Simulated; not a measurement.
# SiPO (quartet): correlated methods under varied settings at a displaced geometry (v2)

Aim: run SiPO (quartet) at one geometry under a spread of methods and options, and see what each costs and gives.

Method: the settings change from run to run; program: unnamed code, Gaussian basis.

35 further runs of the same task are left out: 11 for a known fault of the program, 11 that didn't finish, 13 set aside as unsound or not needed. Runs told in other sessions of the task aren't counted.

**1. The geometry**

The geometry is a PBE0/def2-TZVP stationary point (not a proven minimum) with its atoms shifted at random (size 0.100 Å).

3 atoms, charge 0, spin multiplicity 4.

Atoms are counted from 1 here; the program's logs count them from 0.

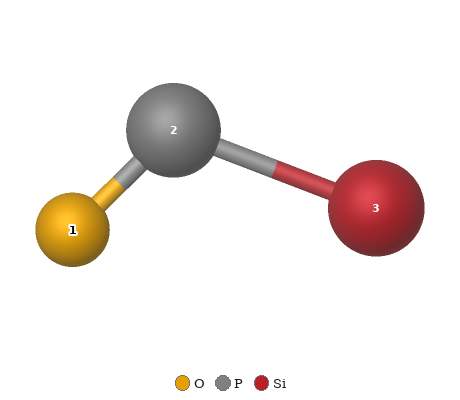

The geometry (oxygen amber, phosphorus grey, silicon red); atoms are numbered from 1 in the order of the file.

**2. HF (UHF)/STO-3G**

in.yaml

```yaml
crystal:
  periodic: [false, false, false]
  atoms:
    - {symbol: O, position_ang: [0.101060, -0.616442, 1.597170]}
    - {symbol: P, position_ang: [-0.063814, 0.487464, 0.607005]}
    - {symbol: Si, position_ang: [0.012806, -0.186426, -1.579285]}
basis:
  gaussian: {orbitals: STO-3G}
magnetization: {spin_polarized: true, initial_magnetization: 3}
hamiltonian: {xc: hf, pseudopotentials: {relativity: scalar}}
accuracy: high
output: {forces: true, orbitals: {seedname: orbitals}}
```

Started as:

```sh
dft run in.yaml --threads 1 --pin off --events-out ev --progress --plain --max-ram 2393MiB
```

Standard output:

```text
Functional definition: HF
  name "HF"
  cite "Fock, Z. Phys. 61, 126 (1930) doi:10.1007/BF01340294"
  parent pbe
  exchange = exact_x
  correlation = 0
408 factors; integrals over basis functions are off by at most 1.6e-8 eV
mean field evaluation 1: about -18972.4821 eV, gradient 1.7e1 eV
mean field evaluation 2: about -18972.5415 eV, gradient 1.7e1 eV
mean field evaluation 4: about -18975.1295 eV, gradient 2.2e0 eV
mean field evaluation 8: about -18975.3798 eV, gradient 7.6e-1 eV
mean field evaluation 16: about -18975.5694 eV, gradient 1.6e-2 eV
mean field evaluation 32: about -18974.8717 eV, gradient 1.2e0 eV
mean field evaluation 64: about -18966.3527 eV, gradient 1.9e1 eV
mean field evaluation 96: about -18972.3683 eV, gradient 4.7e0 eV
mean field evaluation 128: about -18974.5790 eV, gradient 2.3e0 eV
mean field evaluation 160: about -18975.2424 eV, gradient 3.3e-5 eV
mean field evaluation 192: about -18963.7194 eV, gradient 1.2e1 eV
mean field -18975.56937301 eV, -697.3393123552 hartree, gradient 8.5e-8 eV, S^2 3.780109; 10 other end points of the search recorded, 0 dependent functions left out
the calculation of the forces begins
reference -18975.56937301 eV, -697.3393123552 hartree; 20, 17 occupied and 3, 6 virtual orbitals, 408 factors
Total energy: -18975.56937301 eV, -697.3393123552 hartree
Relativity: scalar
Atom 0 at     0.101060    -0.616442     1.597170 Å, force     0.914160    -6.180689     4.503485 eV/Å
Atom 1 at    -0.063814     0.487464     0.607005 Å, force    -0.942169     6.297979    -5.827214 eV/Å
Atom 2 at     0.012806    -0.186426    -1.579285 Å, force     0.028010    -0.117290     1.323729 eV/Å
Dipole moment:    -0.003315    -0.001657    -0.412327 e Å
```

Wall time 1.2 s (1 thread of Arm Neoverse V1, shared host).

From the report: ⟨S²⟩ of the determinant 3.780 (pure quartet: 3.75).

**3. MP2 on ROHF/def2-SVP**

in.yaml

```yaml
crystal:
  periodic: [false, false, false]
  atoms:
    - {symbol: O, position_ang: [0.101060, -0.616442, 1.597170]}
    - {symbol: P, position_ang: [-0.063814, 0.487464, 0.607005]}
    - {symbol: Si, position_ang: [0.012806, -0.186426, -1.579285]}
basis:
  gaussian: {orbitals: def2-SVP}
magnetization: {spin_polarized: false, initial_magnetization: 3}
correlation: {method: mp2, electrons: all}
accuracy: high
scf: {lower_state_search: off}
output: {forces: true}
```

Same command.

Standard output, shortened:

```text
Functional definition: HF
  name "HF"
  cite "Fock, Z. Phys. 61, 126 (1930) doi:10.1007/BF01340294"
  parent pbe
[...]
879 factors; integrals over basis functions are off by at most 3.7e-9 eV
[...]
mean field -19161.20742330 eV, -704.1613848732 hartree, gradient 8.3e-8 eV, S^2 3.750000; 0 other end points of the search recorded, 0 dependent functions left out
reference -19161.20742330 eV, -704.1613848732 hartree; 20, 17 occupied and 30, 33 virtual orbitals, 879 factors
second order -10.35977876 eV of doubles, -0.11348908 eV of singles
[...]
Total energy: -19171.68069113 eV, -704.5462703671 hartree
Atom 0 at     0.101060    -0.616442     1.597170 Å, force     0.133636    -0.899554     0.723623 eV/Å
Atom 1 at    -0.063814     0.487464     0.607005 Å, force    -0.144244     0.982527    -0.590802 eV/Å
Atom 2 at     0.012806    -0.186426    -1.579285 Å, force     0.010608    -0.082972    -0.132821 eV/Å
Dipole moment:    -0.038370     0.266807    -0.067580 e Å
Checks for a lower state left out: starts, cluster_reference, orbital_swaps, neighbouring_geometries, increment
```

It took 2.9 s on 1 thread of Arm Neoverse V1, shared host.

**4. MP2 on UHF/cc-pVDZ**

in.yaml

```yaml
crystal:
  periodic: [false, false, false]
  atoms:
    - {symbol: O, position_ang: [0.101060, -0.616442, 1.597170]}
    - {symbol: P, position_ang: [-0.063814, 0.487464, 0.607005]}
    - {symbol: Si, position_ang: [0.012806, -0.186426, -1.579285]}
basis:
  gaussian: {orbitals: cc-pVDZ}
magnetization: {spin_polarized: true, initial_magnetization: 3}
correlation: {method: mp2, electrons: outside_noble_gas}
output: {forces: true}
```

Same command.

Standard output, shortened:

```text
Functional definition: HF
  name "HF"
  cite "Fock, Z. Phys. 61, 126 (1930) doi:10.1007/BF01340294"
  parent pbe
[...]
506 factors; integrals over basis functions are off by at most 8.6e-4 eV
[...]
mean field -19168.83760377 eV, -704.4417888339 hartree, gradient 4.8e-6 eV, S^2 3.805370; 10 other end points of the search recorded, 0 dependent functions left out
11 core orbitals not correlated: weight in the atoms' cores, before any rotation towards them, 1.000 or more for the frozen orbitals, at most 0.000 for the correlated occupied ones
reference -19168.83760377 eV, -704.4417888339 hartree; 9, 6 occupied and 30, 33 virtual orbitals, 506 factors
second order -9.47016804 eV of doubles, -0.00000000 eV of singles
[...]
Total energy: -19178.30777181 eV, -704.7898110903 hartree
Atom 0 at     0.101060    -0.616442     1.597170 Å, force     0.059055    -0.384808     0.528907 eV/Å
Atom 1 at    -0.063814     0.487464     0.607005 Å, force    -0.062417     0.437167    -0.058037 eV/Å
Atom 2 at     0.012806    -0.186426    -1.579285 Å, force     0.003361    -0.052359    -0.470870 eV/Å
Dipole moment:    -0.055703     0.386896    -0.105197 e Å
```

Run time: 3 s. Hardware: 1 thread of Arm Neoverse V1, shared host.

From the report: ⟨S²⟩ of the determinant 3.805 (pure quartet: 3.75).

**5. CCSDT on ROHF/STO-3G**

in.yaml

```yaml
crystal:
  periodic: [false, false, false]
  atoms:
    - {symbol: O, position_ang: [0.101060, -0.616442, 1.597170]}
    - {symbol: P, position_ang: [-0.063814, 0.487464, 0.607005]}
    - {symbol: Si, position_ang: [0.012806, -0.186426, -1.579285]}
basis:
  gaussian: {orbitals: STO-3G}
magnetization: {spin_polarized: false, initial_magnetization: 3}
correlation: {method: ccsdt, electrons: outside_noble_gas}
scf: {lower_state_search: off}
output: {forces: true}
```

Same command.

Standard output, shortened:

```text
Functional definition: HF
  name "HF"
  cite "Fock, Z. Phys. 61, 126 (1930) doi:10.1007/BF01340294"
  parent pbe
[...]
397 factors; integrals over basis functions are off by at most 3.4e-8 eV
[...]
mean field -18944.57364342 eV, -696.2002403023 hartree, gradient 2.3e-6 eV, S^2 3.750000; 0 other end points of the search recorded, 0 dependent functions left out
11 core orbitals not correlated: weight in the atoms' cores, before any rotation towards them, 1.000 or more for the frozen orbitals, at most 0.000 for the correlated occupied ones
reference -18944.57364342 eV, -696.2002403023 hartree; 9, 6 occupied and 3, 6 virtual orbitals, 397 factors
second order -2.00490050 eV of doubles, -0.05627257 eV of singles
cycle   1  -2.45031583 eV  change   -3.9e-1 eV  update   1.3e-1
[...]
cycle  30  -3.84692732 eV  change    1.5e-7 eV  update   2.0e-7
[...]
Total energy: -18948.42057074 eV, -696.3416122739 hartree
Atom 0 at     0.101060    -0.616442     1.597170 Å, force     0.681995    -4.596063     3.605587 eV/Å
Atom 1 at    -0.063814     0.487464     0.607005 Å, force    -0.692284     4.622431    -4.366813 eV/Å
Atom 2 at     0.012806    -0.186426    -1.579285 Å, force     0.010289    -0.026368     0.761225 eV/Å
Dipole moment:    -0.019808     0.132673    -0.118107 e Å
Checks for a lower state left out: starts, cluster_reference, orbital_swaps, neighbouring_geometries, increment
```

Run time: 2.4 s. Hardware: 1 thread of Arm Neoverse V1, shared host.

From the report: correlation -3.8469 eV; T1 0.118; largest double amplitude 0.17.

**6. CCSDT on UHF/STO-3G**

in.yaml

```yaml
crystal:
  periodic: [false, false, false]
  atoms:
    - {symbol: O, position_ang: [0.101060, -0.616442, 1.597170]}
    - {symbol: P, position_ang: [-0.063814, 0.487464, 0.607005]}
    - {symbol: Si, position_ang: [0.012806, -0.186426, -1.579285]}
basis:
  gaussian: {orbitals: STO-3G}
magnetization: {spin_polarized: true, initial_magnetization: 3}
correlation: {method: ccsdt, electrons: valence}
```

Same command.

Standard output, shortened:

```text
Functional definition: HF
  name "HF"
  cite "Fock, Z. Phys. 61, 126 (1930) doi:10.1007/BF01340294"
  parent pbe
[...]
397 factors; integrals over basis functions are off by at most 3.4e-8 eV
[...]
mean field -18944.70370791 eV, -696.2050200843 hartree, gradient 1.3e-6 eV, S^2 3.779702; 24 other end points of the search recorded, 0 dependent functions left out
determinant -18944.70370791 eV, -696.2050200843 hartree, with singles and doubles -18948.01660501 eV, -696.3267668071 hartree
determinant -18944.45794831 eV, -696.1959885855 hartree, with singles and doubles -18948.05901301 eV, -696.3283252723 hartree
determinant -18944.37858378 eV, -696.1930719930 hartree, with singles and doubles -18948.08825637 eV, -696.3293999459 hartree
determinant -18944.20169312 eV, -696.1865713811 hartree, with singles and doubles -18947.04598198 eV, -696.2910970686 hartree
[...]
determinant -18944.70370791 eV, -696.2050200843 hartree, with singles and doubles -18948.07014007 eV, -696.3287341843 hartree
determinant -18944.45794831 eV, -696.1959885855 hartree, with singles and doubles -18948.08352214 eV, -696.3292259665 hartree
determinant -18944.37858378 eV, -696.1930719930 hartree, with singles and doubles -18948.10320468 eV, -696.3299492865 hartree
determinant -18943.69254596 eV, -696.1678605679 hartree, with singles and doubles -18947.96521506 eV, -696.3248782615 hartree
[...]
11 core orbitals not correlated: weight in the atoms' cores, before any rotation towards them, 1.000 or more for the frozen orbitals, at most 0.000 for the correlated occupied ones
reference -18944.37858378 eV, -696.1930719930 hartree; 9, 6 occupied and 3, 6 virtual orbitals, 397 factors
second order -2.76443853 eV of doubles, -0.00000000 eV of singles
cycle   1  -3.08699476 eV  change   -3.2e-1 eV  update   1.4e-1
[...]
cycle  23  -4.04359156 eV  change    1.1e-6 eV  update   5.6e-7
Total energy: -18948.42217535 eV, -696.3416712421 hartree
```

It took 6 s on 1 thread of Arm Neoverse V1, shared host.

From the report: ⟨S²⟩ of the determinant 3.814 (pure quartet: 3.75); correlation -4.0436 eV; T1 0.074; largest double amplitude 0.19.

**7. MP2 on ROHF/def2-SVP**

Edit in.yaml of step 6 so:

```diff
@@ -7,4 +7,4 @@
 basis:
-  gaussian: {orbitals: STO-3G}
-magnetization: {spin_polarized: true, initial_magnetization: 3}
-correlation: {method: ccsdt, electrons: valence}
+  gaussian: {orbitals: def2-SVP}
+magnetization: {spin_polarized: false, initial_magnetization: 3}
+correlation: {method: mp2, electrons: valence}
```

Launched as before.

Standard output, shortened:

```text
Functional definition: HF
  name "HF"
  cite "Fock, Z. Phys. 61, 126 (1930) doi:10.1007/BF01340294"
  parent pbe
[...]
452 factors; integrals over basis functions are off by at most 9.9e-4 eV
[...]
mean field -19161.20725157 eV, -704.1613785626 hartree, gradient 2.0e-6 eV, S^2 3.750000; 16 other end points of the search recorded, 0 dependent functions left out
[...]
11 core orbitals not correlated: weight in the atoms' cores, before any rotation towards them, 1.000 or more for the frozen orbitals, at most 0.000 for the correlated occupied ones
reference -19161.20725157 eV, -704.1613785626 hartree; 9, 6 occupied and 30, 33 virtual orbitals, 452 factors
second order -9.83535662 eV of doubles, -0.11322178 eV of singles
Total energy: -19171.15582997 eV, -704.5269820751 hartree
```

It took 6 s on 1 thread of Arm Neoverse V1, shared host.

**8. CASSCF(7,5)/cc-pVDZ**

Edit in.yaml of step 7 so:

```diff
@@ -7,4 +7,4 @@
 basis:
-  gaussian: {orbitals: def2-SVP}
+  gaussian: {orbitals: cc-pVDZ}
 magnetization: {spin_polarized: false, initial_magnetization: 3}
-correlation: {method: mp2, electrons: valence}
+correlation: {active_space: {window: {electrons: 7, orbitals: 5}, states: [{multiplicity: 4, weights: [1, 0.5, 1, 1]}]}}
```

The command is unchanged.

Standard output, shortened:

```text
Functional definition: HF
  name "HF"
  cite "Fock, Z. Phys. 61, 126 (1930) doi:10.1007/BF01340294"
  parent pbe
[...]
919 factors; integrals over basis functions are off by at most 1.5e-7 eV
[...]
mean field -19168.53145478 eV, -704.4305380660 hartree, gradient 4.4e-6 eV, S^2 3.750000; 16 other end points of the search recorded, 0 dependent functions left out
reference -19168.53145478 eV, -704.4305380660 hartree; 20, 17 occupied and 30, 33 virtual orbitals, 919 factors
state -19168.60051401 eV, -704.4330759459 hartree
state -19165.79479727 eV, -704.3299677573 hartree
state -19165.57394344 eV, -704.3218515290 hartree
state -19165.31580624 eV, -704.3123651618 hartree
Total energy: -19166.39647495 eV, -704.3520790044 hartree
```

Wall time 8 s (1 thread of Arm Neoverse V1, shared host).

From the report: 10 determinants; active occupations (of the averaged states) 1.71, 1.54, 1.43, 1.32, 1.00.

**9. BCCD on ROHF/STO-3G**

in.yaml

```yaml
crystal:
  periodic: [false, false, false]
  atoms:
    - {symbol: O, position_ang: [0.101060, -0.616442, 1.597170]}
    - {symbol: P, position_ang: [-0.063814, 0.487464, 0.607005]}
    - {symbol: Si, position_ang: [0.012806, -0.186426, -1.579285]}
basis:
  gaussian: {orbitals: STO-3G}
magnetization: {spin_polarized: false, initial_magnetization: 3}
correlation: {method: bccd, electrons: valence}
output: {forces: true}
```

Same command.

Standard output, shortened:

```text
Functional definition: HF
  name "HF"
  cite "Fock, Z. Phys. 61, 126 (1930) doi:10.1007/BF01340294"
  parent pbe
[...]
261 factors; integrals over basis functions are off by at most 1.2e-5 eV
[...]
mean field -18944.57349322 eV, -696.2002347826 hartree, gradient 1.8e-6 eV, S^2 3.750000; 14 other end points of the search recorded, 0 dependent functions left out
[...]
determinant -18944.57349322 eV, -696.2002347826 hartree, with singles and doubles -18948.01115285 eV, -696.3265664442 hartree
determinant -18944.04386840 eV, -696.1807714295 hartree, with singles and doubles -18947.03510911 eV, -696.2906974980 hartree
determinant -18942.47991803 eV, -696.1232973134 hartree, with singles and doubles -18944.30674380 eV, -696.1904319224 hartree
determinant -18942.10372000 eV, -696.1094722909 hartree, with singles and doubles -18943.84748315 eV, -696.1735544049 hartree
determinant -18941.16457664 eV, -696.0749594089 hartree, with singles and doubles -18944.18772376 eV, -696.1860580164 hartree
11 core orbitals not correlated: weight in the atoms' cores, before any rotation towards them, 1.000 or more for the frozen orbitals, at most 0.000 for the correlated occupied ones
reference -18944.57349322 eV, -696.2002347826 hartree; 9, 6 occupied and 3, 6 virtual orbitals, 261 factors
second order -2.00489843 eV of doubles, -0.05627216 eV of singles
cycle   1  -3.36064399 eV  change    7.7e-2 eV  update   1.0e-1
[...]
cycle  25  -3.42867855 eV  change   -1.8e-7 eV  update   1.7e-7
WARN: the results are in doubt because among natural orbitals full CI differs from the method by -0.325 eV
[...]
Total energy: -18948.00217177 eV, -696.3262363954 hartree
Atom 0 at     0.101060    -0.616442     1.597170 Å, force     0.675033    -4.552047     3.521030 eV/Å
Atom 1 at    -0.063814     0.487464     0.607005 Å, force    -0.675042     4.482418    -4.667525 eV/Å
Atom 2 at     0.012806    -0.186426    -1.579285 Å, force     0.000010     0.069629     1.146495 eV/Å
Dipole moment:    -0.016339     0.106841    -0.140174 e Å
In doubt: among natural orbitals full CI differs from the method by -0.325 eV
```

Wall time 3 s (1 thread of Arm Neoverse V1, shared host).

From the report: correlation -3.4287 eV; largest double amplitude 0.14. Mind the lines of doubt at the end of the log.

**10. CCSD(T) on ROHF/cc-pVDZ**

Edit in.yaml of step 9 so:

```diff
@@ -7,5 +7,6 @@
 basis:
-  gaussian: {orbitals: STO-3G}
+  gaussian: {orbitals: cc-pVDZ}
 magnetization: {spin_polarized: false, initial_magnetization: 3}
-correlation: {method: bccd, electrons: valence}
-output: {forces: true}
+correlation: {method: ccsd_t, electrons: all, diis_vectors: 4}
+accuracy: high
+scf: {lower_state_search: full}
```

Launched as before.

Standard output, shortened:

```text
Functional definition: HF
  name "HF"
  cite "Fock, Z. Phys. 61, 126 (1930) doi:10.1007/BF01340294"
  parent pbe
[...]
1013 factors; integrals over basis functions are off by at most 3.3e-9 eV
[...]
mean field -19168.53145486 eV, -704.4305380687 hartree, gradient 1.9e-8 eV, S^2 3.750000; 23 other end points of the search recorded, 0 dependent functions left out
[...]
determinant -19168.53145486 eV, -704.4305380687 hartree, with singles and doubles -19179.39632416 eV, -704.8298146513 hartree
determinant -19167.34823928 eV, -704.3870556982 hartree, with singles and doubles -19177.91595388 eV, -704.7754120466 hartree
determinant -19166.22610256 eV, -704.3458179345 hartree, with singles and doubles -19177.15009996 eV, -704.7472674344 hartree
determinant -19165.91279309 eV, -704.3343040238 hartree, with singles and doubles -19175.34083578 eV, -704.6807782019 hartree
determinant -19165.57134845 eV, -704.3217561647 hartree, with singles and doubles -19175.99247057 eV, -704.7047253388 hartree
determinant -19165.43899171 eV, -704.3168921444 hartree, with singles and doubles -19176.68539558 eV, -704.7301898633 hartree
determinant -19165.12008055 eV, -704.3051723754 hartree, with singles and doubles -19174.45768337 eV, -704.6483229496 hartree
reference -19168.53145486 eV, -704.4305380687 hartree; 20, 17 occupied and 30, 33 virtual orbitals, 1013 factors
second order -10.32952314 eV of doubles, -0.11808304 eV of singles
cycle   1  -10.86626345 eV  change   -1.4e-3 eV  update   2.8e-3
[...]
cycle  26  -10.86745962 eV  change  -7.8e-10 eV  update   2.7e-9
perturbative correction -0.51000031 eV, -0.0187421658 hartree
Total energy: -19179.90891479 eV, -704.8486520092 hartree
```

Run time: 64 s. Hardware: 1 thread of Arm Neoverse V1, shared host; peak memory 0.32 GiB.

From the report: correlation -11.3775 eV; T1 0.022; largest double amplitude 0.09.

**11. All runs side by side**

Where basis and cores are those of an earlier RCCSDT(Q)/cc-pVDZ run (-19179.6143 eV), and the records show the same count of frozen orbitals and kind of state, the miss against it is given; a blank cell means that this couldn't be shown. † marks a result that the program doubts.

```tsv
level	correlated	functions	energy (eV)	from RCCSDT(Q) (meV)	time
HF (UHF)/STO-3G (relativity set)		23	-18975.5694		1.2 s
MP2 on ROHF/def2-SVP	all	50	-19171.6807		2.9 s
MP2 on UHF/cc-pVDZ	outside noble gas	50	-19178.3078	1306.6	3 s
CCSDT on ROHF/STO-3G	outside noble gas	23	-18948.4206		2.4 s
CCSDT on UHF/STO-3G	valence	23	-18948.4222		6 s
MP2 on ROHF/def2-SVP	valence	50	-19171.1558		6 s
CASSCF(7,5)/cc-pVDZ (mean of several states)		50	-19166.3965		8 s
BCCD on ROHF/STO-3G †	valence	23	-18948.0022		3 s
CCSD(T) on ROHF/cc-pVDZ	all	50	-19179.9089		64 s
```

**12. Outcome**

```
quantity                                    value
    runs                                        9
quickest  HF (UHF)/STO-3G (relativity set), 1.2 s
 slowest            CCSD(T) on ROHF/cc-pVDZ, 64 s
```

In words: Total energies in different bases, with other cores or another treatment of relativity can't be set against each other. CCSD(T) on ROHF/cc-pVDZ took 51 times as long as HF (UHF)/STO-3G (relativity set); the jobs differ in more than the method.
